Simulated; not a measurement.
# Molecular dynamics of C₂H₂F₂Si (part 1 of 2)

The run: molecular dynamics of C₂H₂F₂Si. Method and program: RKS PBE-d4/def2-SVP.

The geometry comes from this level: PBE0-D4/def2-TZVP. Figures and captions count atoms from 1; the log counts them from 0 in places.

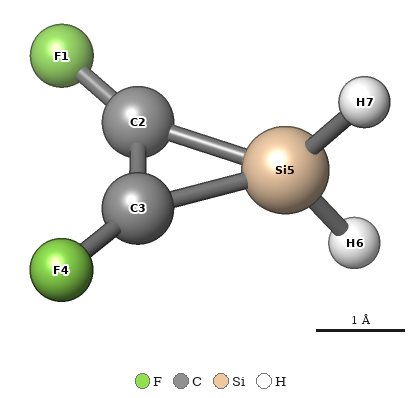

**Figure 1.** The structure as given in the input (ball-and-stick view, seen at a tilt; atoms are numbered from 1 in the order of the input).

Results in brief

| quantity | value |
| --- | --- |
| outcome | finished |
| mean temperature over the second half | 593 K |
| trajectory | 50 steps, 50 fs |
| ensemble | nvt_langevin |
| temperature in the input | 1000 K |
| time step | 1 fs |
| potential energy (last step) | −15394.7262 eV |
| mean-field energy (last step) | −15394.5932 eV |
| dispersion energy (last step) | −0.1330 eV |
| SCF solution under orbital rotations (last step) | stable |
| largest force (length of the vector) (last step) | 5.127 eV/Å |
| dipole moment (last step) | 1.60 D |
| hardware | 2 threads of Arm Neoverse V2, 23 GiB of memory available, shared host |
| wall time | 54 s (CPU time 1.7 min) |
| peak memory | 0.11 GiB |

Remarks

So short a trajectory is not equilibrated. The logged temperature at the start can lie below the typed one, since it is counted over all degrees of freedom. The mean temperature stays far from the 1000 K of the thermostat over the second half: the run isn't equilibrated.

Input
```yaml
crystal:
  periodic: [false, false, false]
  atoms:
    - {symbol: F, position_ang: [0.324470, -1.537610, 1.672047]}
    - {symbol: C, position_ang: [0.115338, -0.697262, 0.679256]}
    - {symbol: C, position_ang: [-0.484917, -0.692197, -0.501334]}
    - {symbol: F, position_ang: [-1.166772, -1.525013, -1.260969]}
    - {symbol: Si, position_ang: [0.271597, 0.920638, -0.136157]}
    - {symbol: H, position_ang: [-0.533516, 2.097381, 0.278251]}
    - {symbol: H, position_ang: [1.535000, 1.365962, -0.776596]}
basis:
  gaussian: {orbitals: def2-SVP}
hamiltonian: {xc: {name: PBE}, dispersion: d4}
md: {timestep: 1 fs, n_steps: 50, ensemble: nvt_langevin, temperature: 1000, initial_velocities: maxwell_boltzmann, friction: 0.01, seed: 202}
```

Launch command:
```bash
dft run in.yaml --threads 2 --pin off --events-out ev --progress --plain --max-ram 4352MiB
```

Output
```
Functional definition: PBE
  name "PBE"
  cite "Perdew, Burke & Ernzerhof, Phys. Rev. Lett. 77, 3865 (1996) doi:10.1103/PhysRevLett.77.3865"
  parent pbe
  parameter kappa = 0.804
  parameter beta = 0.06672455060314922
  exchange = pbe_x(kappa = kappa, mu = beta*pi^2/3)
  correlation = pbe_c(beta = beta)
924 factors; their error is unknown
mean field evaluation 1: about -15390.6755 eV, gradient 4.2e1 eV
mean field evaluation 2: about -15382.8401 eV, gradient 6.5e1 eV
mean field evaluation 4: about -15395.1310 eV, gradient 3.4e0 eV
mean field evaluation 8: about -15395.0726 eV, gradient 2.0e-1 eV
mean field evaluation 16: about -15395.0727 eV, gradient 6.4e-5 eV
mean field -15395.07266597 eV, -565.7584853192 hartree, gradient 6.4e-5 eV, S^2 0.000000; 0 other end points of the search recorded, 0 dependent functions left out
the calculation of the forces begins
reference -15395.07269129 eV, -565.7584862497 hartree; 23, 23 occupied and 61, 61 virtual orbitals, 924 factors
md step     0: t =     0.00 fs  T =   857.1 K  F+E_penalty+E_count = -15395.20622230 eV  E_kin = 0.775560 eV  (28 SCF iters)
these checks for a lower state are left out or cut short: starts, cluster_reference, orbital_swaps, neighbouring_geometries, increment
924 factors; their error is unknown
mean field -15395.04440578 eV, -565.7574467765 hartree, gradient 1.0e-5 eV, S^2 0.000000; 0 other end points of the search recorded, 0 dependent functions left out
the calculation of the forces begins
reference -15395.04443109 eV, -565.7574477065 hartree; 23, 23 occupied and 61, 61 virtual orbitals, 924 factors
md step     1: t =     1.00 fs  T =   835.6 K  F+E_penalty+E_count = -15395.17816463 eV  E_kin = 0.756110 eV  (30 SCF iters, 3 dispersion substeps)
[... from here on the SCF iterations and repeated set-up lines of each step are left out, up to the last step ...]
md step     2: t =     2.00 fs  T =   785.5 K  F+E_penalty+E_count = -15395.13852970 eV  E_kin = 0.710755 eV  (30 SCF iters, 3 dispersion substeps)
md step     3: t =     3.00 fs  T =   694.4 K  F+E_penalty+E_count = -15395.09961311 eV  E_kin = 0.628314 eV  (30 SCF iters, 3 dispersion substeps)
md step     4: t =     4.00 fs  T =   592.0 K  F+E_penalty+E_count = -15395.05966760 eV  E_kin = 0.535612 eV  (30 SCF iters, 3 dispersion substeps)
md step     5: t =     5.00 fs  T =   540.7 K  F+E_penalty+E_count = -15395.01376114 eV  E_kin = 0.489257 eV  (30 SCF iters, 3 dispersion substeps)
md step     6: t =     6.00 fs  T =   515.3 K  F+E_penalty+E_count = -15394.96328311 eV  E_kin = 0.466285 eV  (30 SCF iters, 3 dispersion substeps)
md step     7: t =     7.00 fs  T =   526.5 K  F+E_penalty+E_count = -15394.91021868 eV  E_kin = 0.476388 eV  (30 SCF iters, 3 dispersion substeps)
md step     8: t =     8.00 fs  T =   372.8 K  F+E_penalty+E_count = -15394.86900531 eV  E_kin = 0.337287 eV  (31 SCF iters, 3 dispersion substeps)
md step     9: t =     9.00 fs  T =   360.7 K  F+E_penalty+E_count = -15394.85055192 eV  E_kin = 0.326359 eV  (31 SCF iters, 3 dispersion substeps)
md step    10: t =    10.00 fs  T =   378.5 K  F+E_penalty+E_count = -15394.85619446 eV  E_kin = 0.342512 eV  (31 SCF iters, 3 dispersion substeps)
md step    11: t =    11.00 fs  T =   396.6 K  F+E_penalty+E_count = -15394.88225693 eV  E_kin = 0.358875 eV  (31 SCF iters, 3 dispersion substeps)
md step    12: t =    12.00 fs  T =   487.1 K  F+E_penalty+E_count = -15394.91693173 eV  E_kin = 0.440695 eV  (31 SCF iters, 3 dispersion substeps)
md step    13: t =    13.00 fs  T =   532.0 K  F+E_penalty+E_count = -15394.95090799 eV  E_kin = 0.481391 eV  (31 SCF iters, 3 dispersion substeps)
md step    14: t =    14.00 fs  T =   498.7 K  F+E_penalty+E_count = -15394.97505578 eV  E_kin = 0.451264 eV  (31 SCF iters, 3 dispersion substeps)
md step    15: t =    15.00 fs  T =   514.5 K  F+E_penalty+E_count = -15394.98776795 eV  E_kin = 0.465518 eV  (31 SCF iters, 3 dispersion substeps)
md step    16: t =    16.00 fs  T =   512.5 K  F+E_penalty+E_count = -15394.99260978 eV  E_kin = 0.463754 eV  (31 SCF iters, 3 dispersion substeps)
md step    17: t =    17.00 fs  T =   572.4 K  F+E_penalty+E_count = -15394.99654777 eV  E_kin = 0.517944 eV  (32 SCF iters, 3 dispersion substeps)
md step    18: t =    18.00 fs  T =   601.8 K  F+E_penalty+E_count = -15394.99433983 eV  E_kin = 0.544535 eV  (30 SCF iters, 3 dispersion substeps)
md step    19: t =    19.00 fs  T =   541.0 K  F+E_penalty+E_count = -15394.97870659 eV  E_kin = 0.489545 eV  (32 SCF iters, 3 dispersion substeps)
md step    20: t =    20.00 fs  T =   505.5 K  F+E_penalty+E_count = -15394.95449037 eV  E_kin = 0.457367 eV  (32 SCF iters, 3 dispersion substeps)
md step    21: t =    21.00 fs  T =   515.1 K  F+E_penalty+E_count = -15394.92106750 eV  E_kin = 0.466059 eV  (32 SCF iters, 3 dispersion substeps)
md step    22: t =    22.00 fs  T =   421.5 K  F+E_penalty+E_count = -15394.87709917 eV  E_kin = 0.381374 eV  (32 SCF iters, 3 dispersion substeps)
md step    23: t =    23.00 fs  T =   347.4 K  F+E_penalty+E_count = -15394.84021005 eV  E_kin = 0.314299 eV  (31 SCF iters, 3 dispersion substeps)
md step    24: t =    24.00 fs  T =   376.6 K  F+E_penalty+E_count = -15394.81838445 eV  E_kin = 0.340715 eV  (30 SCF iters, 3 dispersion substeps)
md step    25: t =    25.00 fs  T =   323.9 K  F+E_penalty+E_count = -15394.81447874 eV  E_kin = 0.293063 eV  (30 SCF iters, 3 dispersion substeps)
md step    26: t =    26.00 fs  T =   384.7 K  F+E_penalty+E_count = -15394.83712907 eV  E_kin = 0.348128 eV  (31 SCF iters, 3 dispersion substeps)
md step    27: t =    27.00 fs  T =   414.1 K  F+E_penalty+E_count = -15394.87180040 eV  E_kin = 0.374717 eV  (31 SCF iters, 3 dispersion substeps)
md step    28: t =    28.00 fs  T =   373.6 K  F+E_penalty+E_count = -15394.89723032 eV  E_kin = 0.338039 eV  (31 SCF iters, 3 dispersion substeps)
md step    29: t =    29.00 fs  T =   424.5 K  F+E_penalty+E_count = -15394.90594109 eV  E_kin = 0.384118 eV  (32 SCF iters, 3 dispersion substeps)
md step    30: t =    30.00 fs  T =   422.7 K  F+E_penalty+E_count = -15394.89282227 eV  E_kin = 0.382481 eV  (32 SCF iters, 3 dispersion substeps)
md step    31: t =    31.00 fs  T =   493.7 K  F+E_penalty+E_count = -15394.87547744 eV  E_kin = 0.446667 eV  (31 SCF iters, 3 dispersion substeps)
md step    32: t =    32.00 fs  T =   561.4 K  F+E_penalty+E_count = -15394.87405544 eV  E_kin = 0.508001 eV  (30 SCF iters, 3 dispersion substeps)
md step    33: t =    33.00 fs  T =   627.0 K  F+E_penalty+E_count = -15394.89498459 eV  E_kin = 0.567324 eV  (31 SCF iters, 3 dispersion substeps)
md step    34: t =    34.00 fs  T =   714.1 K  F+E_penalty+E_count = -15394.92565180 eV  E_kin = 0.646137 eV  (31 SCF iters, 3 dispersion substeps)
md step    35: t =    35.00 fs  T =   753.3 K  F+E_penalty+E_count = -15394.93765462 eV  E_kin = 0.681584 eV  (31 SCF iters, 3 dispersion substeps)
md step    36: t =    36.00 fs  T =   815.1 K  F+E_penalty+E_count = -15394.92296835 eV  E_kin = 0.737532 eV  (31 SCF iters, 3 dispersion substeps)
md step    37: t =    37.00 fs  T =   744.4 K  F+E_penalty+E_count = -15394.88698870 eV  E_kin = 0.673587 eV  (31 SCF iters, 3 dispersion substeps)
md step    38: t =    38.00 fs  T =   653.6 K  F+E_penalty+E_count = -15394.84803158 eV  E_kin = 0.591384 eV  (28 SCF iters, 3 dispersion substeps)
md step    39: t =    39.00 fs  T =   574.2 K  F+E_penalty+E_count = -15394.82270854 eV  E_kin = 0.519581 eV  (31 SCF iters, 3 dispersion substeps)
md step    40: t =    40.00 fs  T =   534.1 K  F+E_penalty+E_count = -15394.82287443 eV  E_kin = 0.483232 eV  (31 SCF iters, 3 dispersion substeps)
md step    41: t =    41.00 fs  T =   637.9 K  F+E_penalty+E_count = -15394.85073822 eV  E_kin = 0.577144 eV  (30 SCF iters, 3 dispersion substeps)
md step    42: t =    42.00 fs  T =   768.4 K  F+E_penalty+E_count = -15394.89420200 eV  E_kin = 0.695268 eV  (30 SCF iters, 3 dispersion substeps)
md step    43: t =    43.00 fs  T =   858.4 K  F+E_penalty+E_count = -15394.92811152 eV  E_kin = 0.776712 eV  (31 SCF iters, 3 dispersion substeps)
md step    44: t =    44.00 fs  T =   804.0 K  F+E_penalty+E_count = -15394.91200328 eV  E_kin = 0.727467 eV  (31 SCF iters, 3 dispersion substeps)
md step    45: t =    45.00 fs  T =   744.5 K  F+E_penalty+E_count = -15394.84151516 eV  E_kin = 0.673617 eV  (31 SCF iters, 3 dispersion substeps)
md step    46: t =    46.00 fs  T =   585.4 K  F+E_penalty+E_count = -15394.74848434 eV  E_kin = 0.529639 eV  (31 SCF iters, 3 dispersion substeps)
md step    47: t =    47.00 fs  T =   543.4 K  F+E_penalty+E_count = -15394.69052838 eV  E_kin = 0.491673 eV  (30 SCF iters, 3 dispersion substeps)
md step    48: t =    48.00 fs  T =   585.0 K  F+E_penalty+E_count = -15394.68710444 eV  E_kin = 0.529290 eV  (30 SCF iters, 3 dispersion substeps)
md step    49: t =    49.00 fs  T =   522.3 K  F+E_penalty+E_count = -15394.70673163 eV  E_kin = 0.472581 eV  (30 SCF iters, 3 dispersion substeps)
these checks for a lower state are left out or cut short: starts, cluster_reference, orbital_swaps, neighbouring_geometries, increment
924 factors; their error is unknown
mean field -15394.59320060 eV, -565.7408652922 hartree, gradient 1.6e-5 eV, S^2 0.000000; 0 other end points of the search recorded, 0 dependent functions left out
the calculation of the forces begins
reference -15394.59322603 eV, -565.7408662267 hartree; 23, 23 occupied and 61, 61 virtual orbitals, 924 factors
924 factors; their error is unknown
mean field evaluation 416: about -15394.6717 eV, gradient 3.7e-2 eV
mean field -15394.59320060 eV, -565.7408652922 hartree, gradient 1.7e-5 eV, S^2 0.000000; 1 other end points of the search recorded, 0 dependent functions left out
the calculation of the forces begins
reference -15394.59322603 eV, -565.7408662267 hartree; 23, 23 occupied and 61, 61 virtual orbitals, 924 factors
md step    50: t =    50.00 fs  T =   545.8 K  F+E_penalty+E_count = -15394.72616080 eV  E_kin = 0.493888 eV  (28 SCF iters, 3 dispersion substeps)
```

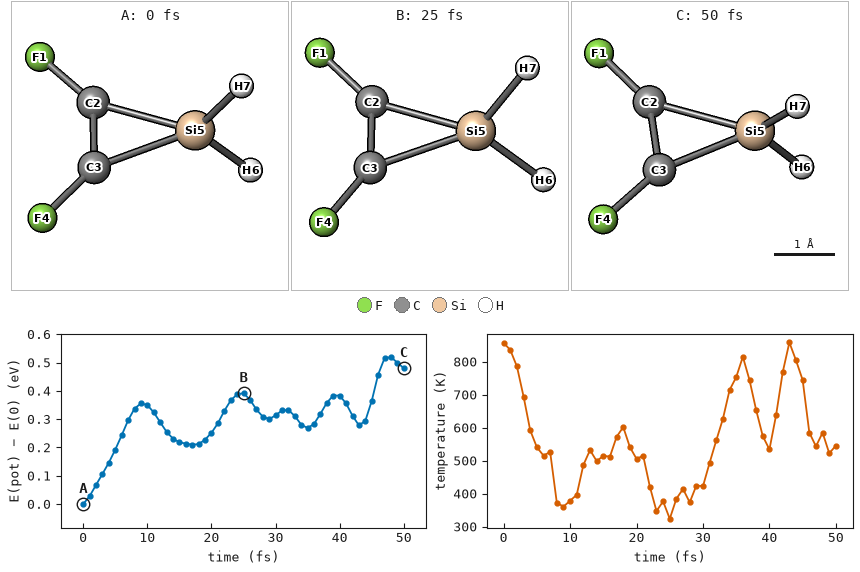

**Figure 2.** Frames of the molecular dynamics (ball-and-stick, seen at a tilt) above the curves, on which the letters mark them. The trajectory kept here has 51 frames over 50 fs. The temperature starts at 857 K, ranges from 324 to 858 K and averages 593 K over the second half. The potential energy ends 0.480 eV above its first value. After an unweighted best fit of the last frame on the first, the root-mean-square displacement is 0.16 Å, and H7 has moved furthest (0.27 Å).

```
Total energy: -15394.72618623 eV, -565.7457524238 hartree
Atom 0 at     0.590693    -1.820214     1.596472 Å, force    -0.366608     0.318929    -0.899558 eV/Å
Atom 1 at     0.207226    -0.895489     0.705749 Å, force    -0.631405     1.717134    -1.710925 eV/Å
Atom 2 at    -0.531193    -0.590175    -0.447486 Å, force     0.021656    -4.836175     1.700675 eV/Å
Atom 3 at    -1.275686    -1.406275    -1.230922 Å, force     0.038774     0.928995     0.022843 eV/Å
Atom 4 at     0.231362     0.890236     0.096107 Å, force     0.148268     0.984065     1.085135 eV/Å
Atom 5 at    -0.587654     1.818251     0.972839 Å, force     0.329941     0.350890    -0.355591 eV/Å
Atom 6 at     1.149885     1.455747    -0.923685 Å, force     0.459374     0.536162     0.157419 eV/Å
Dipole moment:     0.121590     0.310157     0.017895 e Å
```

Trajectory as extended XYZ (Å, eV, eV/Å), 28 of the 51 frames kept, from step=0 to step=50
```
7
Properties=species:S:1:pos:R:3:forces:R:3 step=0 time_fs=0.0 energy=-15395.20622 temperature=857.1
F     0.3245   -1.5376    1.6720    0.1357  -0.3050   0.4775
C     0.1153   -0.6973    0.6793    0.3222  -0.2380   0.7968
C    -0.4849   -0.6922   -0.5013   -0.4548  -0.2313  -0.7315
F    -1.1668   -1.5250   -1.2610   -0.3070  -0.3013  -0.3930
Si    0.2716    0.9206   -0.1362    0.1912   0.6765  -0.0942
H    -0.5335    2.0974    0.2783   -0.1907   0.2870   0.0982
H     1.5350    1.3660   -0.7766    0.3035   0.1122  -0.1538
7
Properties=species:S:1:pos:R:3:forces:R:3 step=2 time_fs=2.0 energy=-15395.13853 temperature=785.5
F     0.3517   -1.5454    1.6735   -0.0155  -0.2077   0.0980
C     0.1060   -0.7182    0.6674    0.6540   0.1443   1.4282
C    -0.5134   -0.6747   -0.4938   -0.2712  -0.4752  -0.7208
F    -1.1648   -1.5080   -1.2599   -0.7147  -0.6105  -0.8461
Si    0.2692    0.9183   -0.1359   -0.3300   0.2142   0.3964
H    -0.5925    2.0478    0.2676   -0.1126   0.5095   0.0948
H     1.5443    1.3023   -0.7131    0.7900   0.4254  -0.4505
7
Properties=species:S:1:pos:R:3:forces:R:3 step=4 time_fs=4.0 energy=-15395.05967 temperature=592.0
F     0.3755   -1.5576    1.6780   -0.1711   0.0120  -0.3448
C     0.1016   -0.7346    0.6596    0.8110   0.2727   1.8663
C    -0.5401   -0.6633   -0.4867    0.1501  -0.4665  -0.3527
F    -1.1623   -1.4914   -1.2580   -1.1683  -1.0353  -1.3673
Si    0.2654    0.9150   -0.1365   -0.2214   0.2709   0.5452
H    -0.6615    2.0084    0.2688    0.1867   0.4713  -0.0061
H     1.5911    1.2517   -0.6727    0.4131   0.4748  -0.3405
7
Properties=species:S:1:pos:R:3:forces:R:3 step=6 time_fs=6.0 energy=-15394.96328 temperature=515.3
F     0.3968   -1.5691    1.6805   -0.2541   0.0940  -0.5689
C     0.1033   -0.7503    0.6567    0.6641   0.4899   1.7107
C    -0.5660   -0.6562   -0.4802    0.7869  -0.3307   0.3362
F    -1.1632   -1.4793   -1.2572   -1.5347  -1.3945  -1.7969
Si    0.2632    0.9133   -0.1321    0.2294   0.2760   0.5078
H    -0.7179    1.9731    0.2816    0.4453   0.4513  -0.0841
H     1.6545    1.2232   -0.6413   -0.3369   0.4140  -0.1046
7
Properties=species:S:1:pos:R:3:forces:R:3 step=7 time_fs=7.0 energy=-15394.91022 temperature=526.5
F     0.4070   -1.5756    1.6814   -0.2820   0.1194  -0.6287
C     0.1041   -0.7557    0.6593    0.4758   0.5944   1.4228
C    -0.5799   -0.6528   -0.4765    1.1838  -0.2245   0.8138
F    -1.1642   -1.4736   -1.2574   -1.6799  -1.5577  -1.9786
Si    0.2613    0.9134   -0.1278    0.5160   0.2336   0.4645
H    -0.7347    1.9622    0.2858    0.5027   0.4759  -0.0927
H     1.6877    1.2200   -0.6226   -0.7164   0.3588  -0.0011
```
